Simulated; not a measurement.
## Bands by layer and vacuum level of monolayer H-MoTe2

Aim: the bands that angle-resolved photoemission would see on monolayer H-MoTe2, and the vacuum level.

From the literature, measured:
- Band energy, valence band maximum at K minus valence band top at Gamma: 0.615 eV (ARPES (He I, 21.2 eV); pristine exfoliated monolayer, measured at 30-40 K). “Direct Measurement of the Electronic Structure and band gap nature of atomic-layer-thick 2H-MoTe2”, 2020, arxiv:2001.05894.
- Spin–orbit splitting, valence band spin splitting at K: 212 meV (ARPES, Gaussian fit of EDC; pristine exfoliated monolayer, measured at 30-40 K). “Direct Measurement of the Electronic Structure and band gap nature of atomic-layer-thick 2H-MoTe2”, 2020, arxiv:2001.05894.

Main program and level: unnamed code; DFT, PBE, plane-wave PAW, default files, scalar-relativistic, in the first sound run; inputs show where later runs differ.

### Step 1. The structure

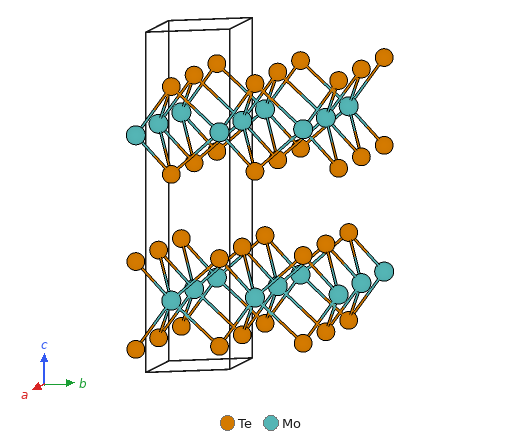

The cell as given, slightly off an axis (tellurium orange, molybdenum teal). 3×3×1 cells are drawn.

Structure file:

```cif
data_structure
_symmetry_space_group_name_H-M 'P 1'
_symmetry_Int_Tables_number 1
_cell_length_a 3.5182
_cell_length_b 3.5182
_cell_length_c 13.9736
_cell_angle_alpha 90.000
_cell_angle_beta 90.000
_cell_angle_gamma 120.000
_cell_volume 149.79
loop_
_atom_site_label
_atom_site_type_symbol
_atom_site_fract_x
_atom_site_fract_y
_atom_site_fract_z
_atom_site_occupancy
Te1 Te 0.66667 0.33333 0.37900 1
Te2 Te 0.33333 0.66667 0.87900 1
Te3 Te 0.66667 0.33333 0.12100 1
Te4 Te 0.33333 0.66667 0.62100 1
Mo5 Mo 0.66667 0.33333 0.75000 1
Mo6 Mo 0.33333 0.66667 0.25000 1
```

### Step 2. The crystal that the slab is cut from

The crystal itself, as given and without relaxation, is the reference for what the surface changes.

input.yaml reads:

```yaml
crystal:
  lattice:
    - [3.5182, 0.0, 0.0]
    - [-1.7591, 3.0468505756, 0.0]
    - [0.0, 0.0, 13.9736]
  atoms:
    - { symbol: Te, position: [0.6666666667, 0.3333333333, 0.379] }
    - { symbol: Te, position: [0.3333333333, 0.6666666667, 0.879] }
    - { symbol: Te, position: [0.6666666667, 0.3333333333, 0.121] }
    - { symbol: Te, position: [0.3333333333, 0.6666666667, 0.621] }
    - { symbol: Mo, position: [0.6666666667, 0.3333333333, 0.75] }
    - { symbol: Mo, position: [0.3333333333, 0.6666666667, 0.25] }
kpoints:
  mp_grid: { grid: [12, 12, 2] }
scf:
  occupations: { method: fermi_dirac, width: 0.02 }
  n_extra_bands: 12
hamiltonian:
  xc: pbe
  pseudopotentials: { kind: paw }
output:
  forces: true
  stress: true
  efg: { contact_densities: true }
  dos:
    projected: true
    de: 0.05
    e_range: [-30, 12]
    nscf_kmesh: { grid: [12, 12, 4] }
```

Command:

```console
$ dft run input.yaml --threads 2 --pin off --max-ram 4096MiB --backend cpu --events-out ev --progress --plain --runs-dir out
```

Numbers of over 12 decimals in the logs are rounded to 6 here.

Output:

```text
scf.n_extra_bands = 12 over 46 filled bands (N_el = 92.0): the run solves 58 bands
Mo, Te: output.efg is read without spin–orbit coupling, which moves field gradients at and beside such atoms by some per cent and up to a factor of two; PAW files take it under magnetization.noncollinear and magnetization.spin_orbit
Engine: dft, aarch64-unknown-linux-gnu
Pseudopotentials: kind: paw
Pseudopotential: Te, paw, valence charge 16, recommended cutoff 420 eV (normal), Te.paw
Pseudopotential: Mo, paw, valence charge 14, recommended cutoff 420 eV (normal), Mo.paw
Functional definition: PBE
  parameter kappa = 0.804
  parameter beta = 0.066725
  exchange = pbe_x(kappa = kappa, mu = beta*pi^2/3)
  correlation = pbe_c(beta = beta)
Crystal: 6 atoms, lattice volume = 149.789 Å³
Basis set: ecut = 420 eV, 2909 PW (Γ), exchange–correlation on 48×48×192 points (8 copies of the dense FFT grid, shifted against one another)
Bands: 58, of which v1, the nominal top of the filled ones, is band 46 counted from 1 (45 counted from 0)
Symmetry: 24 space group operations
Space group: P63/mmc (ITA 194), of the structure as read, at distance tolerance 5.3e-5 Å
k-points: 38 of 288
Non-local potential: Te, projectors of the file, l = 0: 2, l = 1: 2, l = 2: 2, l = 3: 2
Non-local potential: Mo, projectors of the file, l = 0: 3, l = 1: 2, l = 2: 2, l = 3: 1
PAW form: soft (Blöchl's): semilocal exchange-correlation on the pseudo side does not see the compensation charge
PAW one-centre angular grid: Te, 590 points (default); XC on 64 Gauss nodes
PAW one-centre angular grid: Mo, 590 points (default); XC on 64 Gauss nodes
Initial density: superposition of atomic densities (neutral atoms: chi_scale 0, normalization atom), corrected by the library's trained network
Initial wavefunctions: pseudopotential atomic-orbital guess
Functional: x = pbe(κ = 0.804, μ = 0.219515), c = pbe(β = 0.066725)
SCF iter   1: F=—  HF=-37833.382039 eV  |F-HF|=—  |Δ(HF+E_count)|=         —  Δρ=4.19e-3  dr2=8.83e-3  ethr=1.77e-3  ⟨swp⟩=7.4  Hψ=8694  notcnv=0  defer=5
preconditioner: auto → Resta (q_TF=auto, 2.515 Å⁻¹)  ε∞=6.0  [insulator: Δε(μ)=0.767 eV  Ē_g=8.129 eV  σ=0.020 eV  W_gap=1.00  n_scr=52 (ndim 8)  ℏωp=18.2 eV  f_vac=0.021  D(μ)=0.00/eV (n_scr^D=0)  ε∞_Penn≈6.0]
SCF iter   2: F=—  HF=-37833.390252 eV  |F-HF|=—  |Δ(HF+E_count)|=   8.21e-3  Δρ=2.47e-3  dr2=3.15e-3  ethr=9.60e-6  ⟨swp⟩=2.0  Hψ=3506  notcnv=0  defer=180
SCF iter   3: F=—  HF=-37833.394202 eV  |F-HF|=—  |Δ(HF+E_count)|=   3.95e-3  Δρ=1.05e-3  dr2=2.62e-3  ethr=3.42e-6  ⟨swp⟩=2.0  Hψ=2848  notcnv=0  defer=180
SCF iter   4: F=—  HF=-37833.394492 eV  |F-HF|=—  |Δ(HF+E_count)|=   2.89e-4  Δρ=1.17e-4  dr2=1.76e-5  ethr=2.85e-6  ⟨swp⟩=2.0  Hψ=2536  notcnv=0  defer=180
SCF iter   5: F=—  HF=-37833.394568 eV  |F-HF|=—  |Δ(HF+E_count)|=   7.66e-5  Δρ=5.14e-5  dr2=4.32e-6  ethr=1.92e-8  ⟨swp⟩=3.0  Hψ=3914  notcnv=0  defer=180
SCF iter   6: F=—  HF=-37833.394578 eV  |F-HF|=—  |Δ(HF+E_count)|=   9.40e-6  Δρ=1.21e-5  dr2=2.94e-7  ethr=4.70e-9  ⟨swp⟩=2.0  Hψ=2702  notcnv=0  defer=180
SCF iter   7: F=-37833.394578 eV  HF=-37833.394578 eV  |F-HF|=1.17e-8  |Δ(HF+E_count)|=   3.49e-7  Δρ=4.15e-6  dr2=3.51e-8  ethr=1.09e-10  ⟨swp⟩=11.3  Hψ=9212  notcnv=0
SCF 1 converged in 7 iterations: F = -37833.394578 eV  dr2 = 3.51e-8
  greatest PAW one-centre occupation: 0.998 electrons in one spin orbital (limit 2), on the Mo atom at site 5 (counted from 0), in its partial waves of l = 0
NSCF: frozen V_eff on 57 k-points
SCF converged after 7 iterations
Free energy (F): -37833.394578 eV
Harris-Foulkes:  -37833.394578 eV  (|F-HF|=1.17e-8)
Internal energy: -37833.394578 eV  (E = F + TS)
E sigma→0 (E₀):  -37833.394578 eV
Fermi energy:    12.834899 eV
--- Per-component energies (eV) ---
  E_band       = -1144.060617
  E_kinetic    = 1609.781032
  E_local      = -7394.326269  (includes V_loc(G=0)·N_el)
  E_nonlocal   = -952.598867
  E_hartree    = 4140.466084
  E_xc         = -866.129645
  E_vxc        = -877.432906  (∫ρ·V_xc dr)
  E_paw        = -25053.964697  (= ΣΔE_a)
  E_vpaw       = -1810.418249  (= ΣTr[D̂ρ^β])
  E_aug_tail   = -0.000600  (compensation charges beyond the density's cutoff)
  E_ewald      = -9316.621616
  E_smearing   = -0.000000  (= −TS)
  E_closure    = 0.000000  (closes the sum)
  Σ components = -37833.394578   (vs F -37833.394578, Δ=0.00e0)
--- Forces (eV/Å), atoms counted from 1 ---
  atom   1  Te    -0.00000000    -0.00000000     0.17462102
  atom   2  Te     0.00000000     0.00000000     0.17462102
  atom   3  Te     0.00000000    -0.00000000    -0.17462102
  atom   4  Te     0.00000000     0.00000000    -0.17462102
  atom   5  Mo    -0.00000000    -0.00000000     0.00000000
  atom   6  Mo    -0.00000000     0.00000000     0.00000000
  max |Σ_I F_I| component: 1.16e-17 eV/Å
--- Stress (GPa, compression-positive) ---
        2.702742      -0.000000       0.000000
       -0.000000       2.702742       0.000000
        0.000000       0.000000       3.381555
  P = ⅓ Tr σ = 2.9290 GPa (29.290 kbar)
--- PAW observables at the nuclei: V_zz in 10²¹ V/m², potentials from the cell's mean, atoms counted from 1 ---
  atom   1  Te V_zz =   -18.659819   η = 0.0000   by run symmetry: allowed
            electrostatic potential = -8651.840502 V   contact ρ = 1468739.223954 e/Å³
  atom   2  Te V_zz =   -18.659819   η = 0.0000   by run symmetry: allowed
            electrostatic potential = -8651.840502 V   contact ρ = 1468739.223954 e/Å³
  atom   3  Te V_zz =   -18.659819   η = 0.0000   by run symmetry: allowed
            electrostatic potential = -8651.840502 V   contact ρ = 1468739.223954 e/Å³
  atom   4  Te V_zz =   -18.659819   η = 0.0000   by run symmetry: allowed
            electrostatic potential = -8651.840502 V   contact ρ = 1468739.223954 e/Å³
  atom   5  Mo V_zz =    -6.761629   η = 0.0000   by run symmetry: allowed
            electrostatic potential = -6354.272598 V   contact ρ = 595242.868328 e/Å³
  atom   6  Mo V_zz =    -6.761629   η = 0.0000   by run symmetry: allowed
            electrostatic potential = -6354.272598 V   contact ρ = 595242.868328 e/Å³
--- Band table (eV; the first three rows and the last of 38) ---
  k-point 0: bands = [... 42 lower, 11.4638, 11.4638, 12.1535, 12.4780, 15.3792, 15.3792, 15.5121, 15.5121, ... 8 higher]
  k-point 1: bands = [... 42 lower, 11.4462, 11.4462, 12.3965, 12.3965, 15.4169, 15.4169, 15.4169, 15.4169, ... 8 higher]
  k-point 2: bands = [... 42 lower, 11.4408, 11.4543, 12.3437, 12.3773, 15.0207, 15.1271, 15.1648, 15.2922, ... 8 higher]
  k-point 37: bands = [... 42 lower, 10.4831, 10.4831, 12.2661, 12.2661, 13.4573, 13.4573, 14.1038, 14.1038, ... 8 higher]
```

Wall time 18 s (2 threads of Arm Neoverse V2, shared host); peak memory 0.61 GiB; 35 s of CPU time.

The column dr2 measures how far the density is from self-consistency, as an energy; F and HF (Harris–Foulkes) agree once it is small.

This step gave:

- free energy: -37833.3946 eV
- Fermi energy: 12.83 eV
- symmetry operations: 24
- pressure: 2.929 GPa
- gap on the k-mesh: 0.7600 eV
- zero of energy: valence-band maximum
- share of occupied states in no projected shell: 0.0109 of the occupied states in the window

The DOS has structure finer than the step of the table below, so its rows give means over 1 eV, whole bins alone (the curve runs from -14.5 to 5.39 eV). Peaks (eV: height): total -4.8: 7.90, -1.4: 9.73, 1.6: 10.9, 3.2: 7.91; Te 5p -4.8: 5.72, -3.3: 4.11, -1.4: 4.86, 3.2: 4.55; Mo 4d -1.4: 4.44, -1.1: 3.62, -0.5: 4.16, 1.6: 7.55; Te 5s -10.6: 6.00; Mo 5s -12.6: 0.350, -5.0: 0.307, 1.6: 0.323, 4.5: 0.656.

* holds the states left over by the projection beside any projected weight of its own. DOS against E, zero at the valence-band maximum; means over each step; values in states/eV/cell:

```
E (eV)  total    Te 5p    Mo 4d    Te 5s   Mo 5s   Mo 5p*    Te 4d
   -14      0        0        0        0       0        0        0
   -13  0.400   0.0116  0.00283    0.249   0.135   5.9e-4   1.3e-5
   -12   1.88    0.115   0.0469     1.42   0.286   0.0121   1.5e-4
   -11   5.00    0.220    0.435     4.15   0.159   0.0349   5.6e-4
   -10  0.720  0.00777    0.109    0.601  4.8e-4  0.00139   4.5e-5
    -9      0        0        0        0       0        0        0
    -8      0        0        0        0       0        0        0
    -7      0        0        0        0       0        0        0
    -6  0.334    0.246   0.0475  0.00853  0.0297  0.00285   8.4e-5
    -5   4.61     3.26    0.993    0.105   0.201   0.0498  0.00189
    -4   3.66     2.40    0.932    0.172   0.106   0.0499  0.00169
    -3   5.43     3.19     1.83    0.219   0.105   0.0880  0.00304
    -2   6.11     3.19     2.61    0.158  0.0374    0.109  0.00319
    -1   6.16     2.77     3.12   0.0856  0.0437    0.142  0.00278
     0   1.70    0.692    0.927   0.0282  0.0188   0.0343   4.0e-4
     1   3.36    0.801     2.35   0.0601  0.0505    0.101  0.00118
     2   6.69     2.46     3.70    0.155  0.0945    0.276  0.00271
     3   4.30     2.30     1.60    0.133  0.0269    0.231  0.00163
     4   2.14    0.861    0.664   0.0781   0.266    0.271   7.3e-4
```

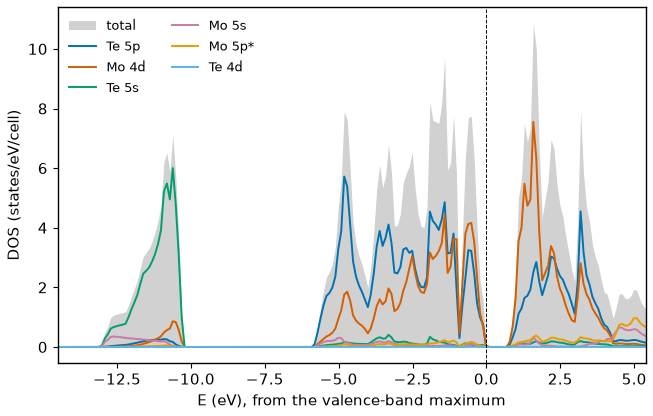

DOS, plotted against E.

Maxima picked by a test of local sharpness, so broad peaks and shoulders can be missing; peaks within 0.45 eV of a curve's cut are left out. Valence peaks, by row:

```
photon energy (eV)  binding energy (eV)  height (% of the maximum within 13 eV)  main shell  its share (%)
              21.2                10.69                                   7.475       Mo 4d          85.53
              21.2                4.688                                   46.84       Mo 4d          53.48
              21.2                2.488                                   72.52       Mo 4d          72.16
              21.2                1.488                                     100       Mo 4d          73.52
              21.2               0.5876                                   94.09       Mo 4d          81.03
               100                10.89                                   88.14       Te 5s          91.74
               100                4.738                                   62.85       Te 5p          66.41
               100                3.338                                   73.38       Te 5p          57.55
               100                2.588                                   76.06       Te 5p          51.97
               100                1.488                                     100       Te 5p          50.42
               100               0.5876                                    82.7       Mo 4d          53.35
               150                10.84                                   45.26       Te 5s          82.05
               150                4.688                                   47.71       Mo 4d          52.01
               150                3.288                                   60.16       Mo 4d          58.71
               150                2.488                                   73.06       Mo 4d          70.94
               150                1.488                                     100       Mo 4d           72.8
               150               0.5876                                   93.82       Mo 4d          80.47
              1487                10.84                                   49.83       Te 5s          86.02
              1487                4.738                                   58.39       Te 5p           65.2
              1487                3.288                                   68.11       Te 5p          56.21
              1487                2.538                                   74.64       Mo 4d          47.81
              1487                1.488                                     100       Mo 4d          50.54
              1487               0.5876                                   85.67       Mo 4d          61.17
              8048                10.89                                     100       Te 5s          95.82
              8048                4.738                                    57.6       Te 5p          83.56
              8048                3.338                                    63.9       Te 5p          76.21
              8048                2.738                                   58.92       Te 5p          78.27
              8048                1.588                                   73.66       Te 5p          79.06
              8048               0.5876                                   52.24       Te 5p          74.99
```

The spectra weight each projected shell by its atomic cross section (Dirac–Hartree–Slater) and angular factor, for unpolarised light with the analyser at 60° from the beam. Broadening, on top of any smearing of the DOS itself: a Gaussian of 0.15 eV and a Lorentzian of 0.2 eV plus 0.08 times the binding energy (full widths), Fermi edge at 300 K. Curves are cut 10 eV under the photon energy, above any shell that the free atom's threshold puts out of reach, or at the lower edge of the window: 11.2 eV at 21.2 eV, 14.5 eV at 100 eV, 14.5 eV at 150 eV, 14.5 eV at 1486.7 eV and 14.5 eV at 8047.8 eV. Dipole terms alone, which is rough above 3 keV; no background, satellites or final-state effects.

Share of each shell in the spectrum's area (%), by photon energy:

```
shell  21.2 eV  100 eV  150 eV  1486.7 eV  8047.8 eV
Te 5s      0.2    37.1    22.1       23.9       48.0
Te 5p     30.4    35.6    22.3       39.4       44.8
Mo 5s      0.0     2.0     1.1        1.0        1.7
Mo 4d     69.3    24.5    54.3       35.3        5.2
```

Cross sections used, in Mb an electron:

```
shell  21.2 eV  100 eV  150 eV  1486.7 eV  8047.8 eV
Te 5s    0.034   0.042   0.027     8.4e-4     3.3e-5
Te 5p      1.4   0.020   0.013     6.2e-4     1.4e-5
Mo 5s    0.022   0.014  0.0084     2.2e-4     7.6e-6
Mo 4d      5.0   0.021   0.047     8.4e-4     2.5e-6
```

(Part 1 of 4 ends here.)

[Logs are printed without paths, hosts, clocks, repeated set-up lines and the standing remarks that a program may print on its own settings, such as how far it seeks lower states.]

[Hosts, paths, dates, database ids (printed as entryN), source tags and the programs' standing remarks are cut or masked in the printed files.]

[Maps of the electrostatic potential energy from the program leave out the sawtooth potential of an applied field or a dipole correction, so their vacuum need not be flat; work functions include it.]
